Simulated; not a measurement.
**Cs2CdCl4 (I4/mmm): how ε∞ follows the gap**

The empty bands of Cs2CdCl4 (I4/mmm) are shifted up rigidly by Δ, and ε∞ along x is computed for each shift. x, y and z are the Cartesian axes of the input cell.

It takes space group I4/mmm (No. 139, tetragonal). The conventional cell has a = 5.260 Å, b = 5.260 Å, c = 16.880 Å, α = 90.00°, β = 90.00°, γ = 90.00°. Cs on site e is surrounded by 9 Cl at 3.51 to 3.72 Å. Cd on site a has 6 Cl at 2.52 to 2.63 Å as nearest neighbours. Cl on site c has 2 Cd at 2.63 Å as nearest neighbours. Around Cl on site e lie 1 Cd at 2.52 Å.

Method: PBEsol, independent particles, k-mesh 6×6×6 with interpolation inside its cells, Gaussian parameter 0.1 eV.

Launch of the response step: `dft run input.yaml --threads 4 --pin off --max-ram 8192MiB --backend cpu --events-out ev --progress --plain --runs-dir out`. The series took 14.5 min in all, on 4 threads of Intel(R) Xeon(R) Processor @ 2.50GHz (Skylake/Cascade Lake), on a shared host.

| Δ (eV) | ε∞ along x |
| --- | --- |
| 0.00 | 3.268 |
| 0.40 | 3.169 |
| 0.80 | 3.079 |
| 1.20 | 2.997 |
| 1.60 | 2.923 |
| 2.00 | ? |

With one effective transition at E₀ and fixed dipole strength, ε∞ − 1 = A/(E₀ + Δ), so 1/(ε∞ − 1) is linear in Δ.

Working, on the rows shown:

| x = Δ (eV) | y = 1/(ε∞ − 1) |
| --- | --- |
| 0 | 0.440917 |
| 0.4 | 0.461042 |
| 0.8 | 0.481 |
| 1.2 | 0.500751 |
| 1.6 | 0.520021 |

Means: x̄ = 0.8, ȳ = 0.48075. Σ(x − x̄)(y − ȳ) = 0.07917, Σ(x − x̄)² = 1.6. Slope = 0.07917 / 1.6 = 0.04948; intercept = ȳ − slope · x̄ = 0.44116. Turned back into ε∞ along x, the line misses the rows shown by at most 0.0013.

What does the fit predict for the withheld row, and how well does it do?

At x = 2 the line gives y = 0.54012, that is 2.851. The run gave 2.854, so the extrapolation is off by 0.0026, 0.6 % of the range in the table.

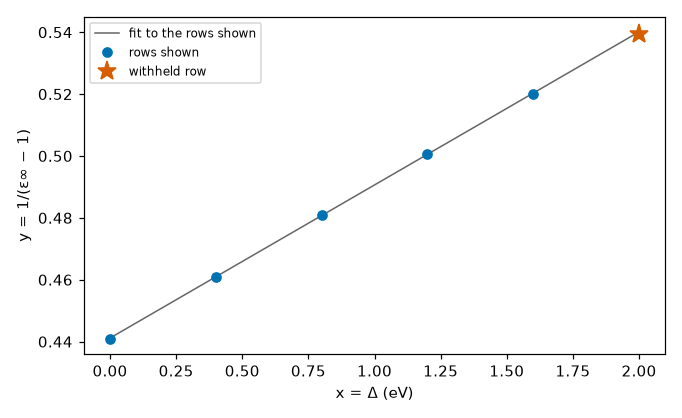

Refitted with all rows, the slope is 0.04921 and the intercept 0.44131. These give E₀ = intercept/slope = 9.0 eV, far above the least direct gap of 3.85 eV: most of the screening comes from transitions well over the edge. Over the first step ε∞ falls by 8 % per eV. Excitons are left out and so are local fields; PBEsol gaps are as a rule too small. Spin-orbit coupling is left out.
